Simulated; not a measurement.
# InP: dielectric function and electron energy loss

InP (space group F4̄3m, No. 216), a = 5.861 Å. The response was computed with PBE, for independent particles, on a mesh of 10 × 10 × 10 k-points, with Gaussian lines of 0.25 eV full width, widened afterwards by a Gaussian of 0.60 eV.

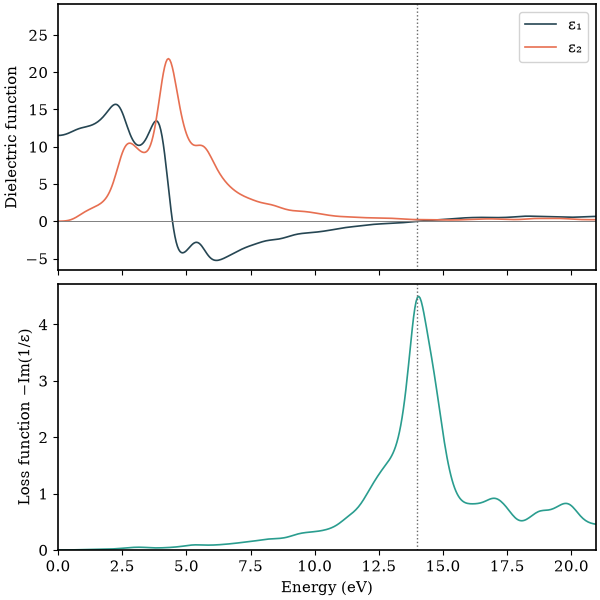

Up to 21 eV, where the spectrum ends, the loss function is highest at 14.1 eV. Close by, at 14.0 eV (dotted), ε₁ rises through zero while ε₂ has fallen to 0.22: the mark of a plasmon. A smaller peak lies at 19.8 eV.

All this is for vanishing momentum transfer. Local fields are left out. Spin–orbit coupling, sizeable for In, isn't included.

The run (SCF and optical response, PBE, InP, 2 atoms, k-mesh 7×7×7, cutoff 420 eV, dense mesh 10×10×10) took 7.3 s on 4 threads of Intel Xeon Platinum 8259CL at 2.50GHz (Skylake/Cascade Lake), shared host.
